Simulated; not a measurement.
**Ti (P6_3/mmc): calculation of the elastic constants in Python**

The task is a calculation of the elastic constants, for Ti (P6_3/mmc).

Computed with an electronic-structure code through its Python package. Level of theory: DFT LDA, plane waves, PAW.

**The experiment to reproduce.**

“Impact of oxygen ordering on titanium lattice parameters”, 2024, arxiv:2402.07147 reports, for a bulk crystal of Ti at 298 K: lattice constant a 2.9536 ± 0.0001 Å; lattice constant c 4.685 ± 0.0001 Å.

The results are compared with them further down.

### Step 1. The structure

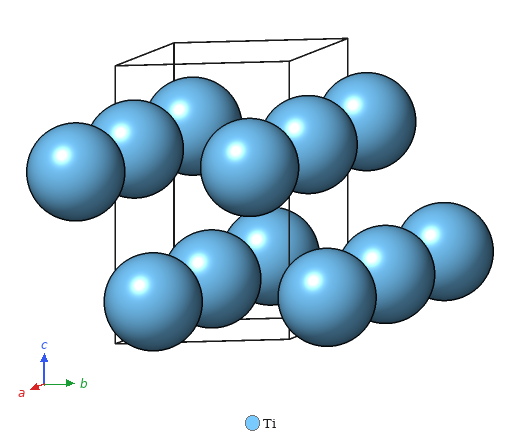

The structure that the script starts from, seen slightly off an axis (titanium blue). 3×2×1 cells are drawn. Atoms on cell faces are repeated.

Input file POSCAR_ti:

```text
Ti
1.0
   2.95000000    0.00000000    0.00000000
  -1.47500000    2.55477494    0.00000000
   0.00000000    0.00000000    4.68000000
Ti
2
Direct
   0.33333333    0.66666667    0.25000000
   0.66666667    0.33333333    0.75000000
```

### Step 2. The code

Input file run_elastic.py:

```python
# -*- coding: utf-8 -*-
"""Elastic constants of Ti."""

from dataclasses import replace
import warnings

import dft as az
from ase.io import read
import numpy as np

XC = "LDA"
CUTOFF = 420
OCCUPATIONS = "Fermi-Dirac"
MESH = (20, 20, 11)

warnings.simplefilter("ignore", az.DeckWarning)

atoms = read("POSCAR_ti", format="vasp")
ti = az.Crystal.from_ase(atoms)

job = (
    ti.calculation()
    .functional(XC)
    .basis(CUTOFF)
    .occupations(OCCUPATIONS, width=150 * az.meV)
    .kpoints(*MESH)
)
# first bring the cell to zero stress
rest = job.relax(cell=True).run(threads=1).lattice
relaxed = az.Crystal(lattice=az.Lattice.of(rest.cell_ang))
for site in rest.sites:
    relaxed = relaxed.atom(site.symbol, site.position_frac)
job = replace(job, crystal=relaxed)
print("relaxed volume {:.3f} A^3".format(abs(np.linalg.det(rest.cell_ang))))
out = job.elastic("relaxed-ion").run(threads=1)
elastic = out.elastic

print("C_ij (GPa), Voigt order xx yy zz yz xz xy")
for row in elastic.c_gpa:
    print(" ".join(f"{value:8.1f}" for value in row))
print("smallest eigenvalue of C:", round(elastic.stability.min_eigenvalue_gpa, 1), "GPa; tensor positive definite:", elastic.stability.min_eigenvalue_gpa > 0)
# averaged moduli need a positive definite tensor
if elastic.stability.min_eigenvalue_gpa > 0:
    m = elastic.moduli
    anisotropy = 5 * m.g_voigt_gpa / m.g_reuss_gpa + m.k_voigt_gpa / m.k_reuss_gpa - 6
    print(f"Voigt K {m.k_voigt_gpa:.1f} G {m.g_voigt_gpa:.1f}; Reuss K {m.k_reuss_gpa:.1f} G {m.g_reuss_gpa:.1f}; universal anisotropy index {anisotropy:.3f}")
```

### Step 3. The calls as engine input

The package turns the script's settings into the engine's input (first run):

```yaml
crystal:
  lattice:
    - [2.95, 0.0, 0.0]
    - [-1.475, 2.55477494, 0.0]
    - [0.0, 0.0, 4.68]
  atoms:
    - { symbol: Ti, position: [0.33333333, 0.66666667, 0.25] }
    - { symbol: Ti, position: [0.66666667, 0.33333333, 0.75] }
basis:
  ecutwfc: 420.0
kpoints:
  mp_grid:
    grid: [20, 20, 11]
hamiltonian:
  xc: lda
scf:
  occupations:
    method: fermi_dirac
    width: 0.15
relax:
  cell: {}
```

### Step 4. Running it

The run is started by

```sh
$ python run_elastic.py
```

Output:

```text
relaxed volume 32.315 A^3
C_ij (GPa), Voigt order xx yy zz yz xz xy
   153.0    124.6     92.1     -0.0      0.0      0.0
   124.6    153.0     92.1     -0.0     -0.0      0.0
    92.1     92.1    198.0     -0.0      0.0     -0.0
     0.0     -0.0      0.0     29.9      0.0     -0.0
     0.0     -0.0      0.0     -0.0     29.9     -0.0
    -0.0     -0.0     -0.0      0.0      0.0     14.2
smallest eigenvalue of C: 14.2 GPa; tensor positive definite: True
Voigt K 124.6 G 27.8; Reuss K 124.5 G 22.0; universal anisotropy index 1.325
```

Wall time 8.6 min (1 thread of Arm Neoverse V2, shared host); peak memory 0.99 GiB.

### Step 5. Inputs of later runs

The engine's inputs for the other runs:

Run 2, against run 1:

```diff
@@ -3,3 +3,3 @@
-    - [2.95, 0.0, 0.0]
-    - [-1.475, 2.55477494, 0.0]
-    - [0.0, 0.0, 4.68]
+    - [2.864518228709358, -7.507196096108521e-34, 2.887383113887893e-35]
+    - [-1.432259114354679, 2.480745555665907, 1.0568555701411854e-35]
+    - [4.580662025787781e-35, 6.870993038681672e-35, 4.547491639870579]
@@ -7,2 +7,2 @@
-    - { symbol: Ti, position: [0.33333333, 0.66666667, 0.25] }
-    - { symbol: Ti, position: [0.66666667, 0.33333333, 0.75] }
+    - { symbol: Ti, position: [0.3333333333333333, 0.6666666666666666, 0.25] }
+    - { symbol: Ti, position: [0.6666666666666666, 0.3333333333333333, 0.75] }
@@ -20,2 +20,2 @@
-relax:
-  cell: {}
+elastic:
+  mode: relaxed_ion
```

A comment line of the script is reworded here; the code is as run.

### Step 6. Run by run

The 2 runs, in the order started:

```tsv
run	kind of run	energy from run 2 (meV/atom)	final volume (Å³/atom)	pressure (GPa)	SCF cycles in all	CPU time (s)
1	relaxation	0.00	16.16	-0.02	39	36
2	elastic constants	0.00	16.16	-0.02	206	480
```

Energies are free energies F = E - TS of the smeared occupations. 

### Step 7. How the relaxation of run 1 went

Step by step:

```
step  E - E(step 1) (eV/cell)  largest force component (eV/Å)  pressure (GPa)  volume (Å³)
   1                   0.0000                          0.0000           -9.35        35.27
   2                  -0.0494                          0.0000            8.00        30.49
   3                  -0.0922                          0.0000           -0.80        32.52
   4                  -0.0927                          0.0000           -0.06        32.33
   5                  -0.0927                          0.0000            0.00        32.32
   6                  -0.0924                          0.0000           -0.02        32.32
```

Step 1 is the start. Step 6 repeats the geometry before it on a plane-wave basis chosen anew for that cell, so its energy need not be comparable with the rows above.

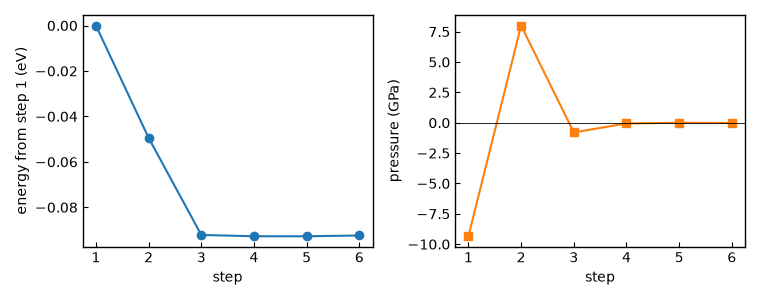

Energy and pressure along the relaxation.

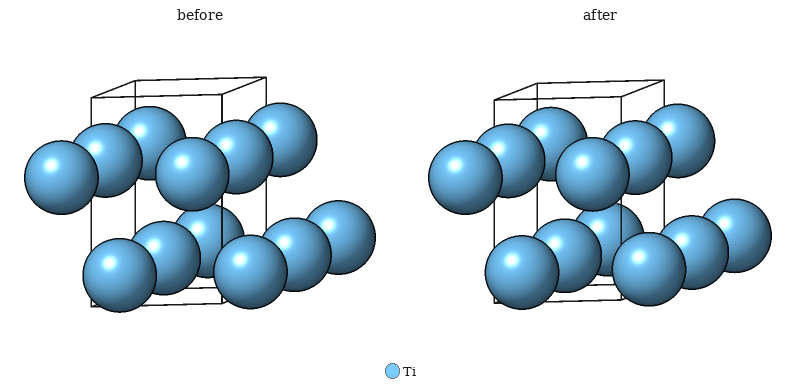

Before and after, at one scale.

|  | before | after | change |
| --- | --- | --- | --- |
| a (Å) | 2.950 | 2.865 | -2.9 % |
| b (Å) | 2.950 | 2.865 | -2.9 % |
| c (Å) | 4.680 | 4.547 | -2.8 % |
| volume (Å³/atom) | 17.64 | 16.16 | -8.4 % |
| shortest distance (Å) | 2.894 | 2.812 | -2.9 % |
| space group (0.01 Å) | P6_3/mmc | P6_3/mmc | same |

The run keeps the 24 symmetry operations of the start, so it could not have lowered the symmetry.

### Step 8. The elastic tensor

C in GPa, Voigt order xx yy zz yz xz xy:

```
153.0 124.6  92.1   0.0   0.0   0.0
124.6 153.0  92.1   0.0   0.0   0.0
 92.1  92.1 198.0   0.0   0.0   0.0
  0.0   0.0   0.0  29.9   0.0   0.0
  0.0   0.0   0.0   0.0  29.9   0.0
  0.0   0.0   0.0   0.0   0.0  14.2
```

Its eigenvalues (GPa): 14.2, 28.4, 29.9, 29.9, 101.6, 374.0.

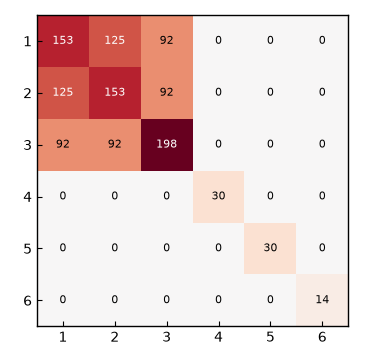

The elastic tensor in GPa as a map.

### Step 9. Outcome

| quantity | value |
| --- | --- |
| runs compared | 2 |
| moves of the relaxation of run 1 | 4 |
| energy gained in run 1 (ahead of the last change of basis) | 46.4 meV/atom |
| last largest force component of run 1 | 0.0000 eV/Å |
| relaxed conventional cell of run 1 | a = 2.865 Å, b = 2.865 Å, c = 4.547 Å, α = 90.00°, β = 90.00°, γ = 120.00° |
| space group at the end of run 1 | P6_3/mmc |
| bulk modulus (Hill) | 124.6 GPa |
| shear modulus (Hill) | 24.9 GPa |
| least eigenvalue of C | 14.2 GPa |

The dearest, run 2 (elastic constants), took some 13 times as long as run 1 (relaxation). Against the measured lattice constant a of Ti, 2.9536 Å (298 K; “Impact of oxygen ordering on titanium lattice parameters”, 2024, arxiv:2402.07147), the calculated 2.865 Å is off by -3.0 %. 4 values of this kind are on record (2.9536 to 2.9646 Å); this one was drawn at random, colder ones first, those with a stated uncertainty first. A measured lattice constant c of Ti is 4.685 Å (298 K; “Impact of oxygen ordering on titanium lattice parameters”, 2024, arxiv:2402.07147); the calculated 4.547 Å misses it by -2.9 %. 4 values of this kind are on record (4.685 to 4.7036 Å); this one was drawn at random, colder ones first, those with a stated uncertainty first. That is the cell relaxed with LDA, without thermal expansion or zero-point motion. In run 1, the volume shrank by 8.4 % over 4 moves, and the space group stayed P6_3/mmc. C is positive definite: mechanically stable against homogeneous strain. The ratio K/G is 5.00, on the ductile side of Pugh's 1.75. Notes:
- A positive definite tensor excludes instabilities under uniform strain alone; phonons elsewhere in the zone can still be imaginary.
- The smearing is wide enough that free energy and stress hold a thermal part of the electrons.
- Shear constants of a metal converge slowly with the k-point mesh and can be wrong in sign on a coarse one; the constants belong to the cell that was strained.
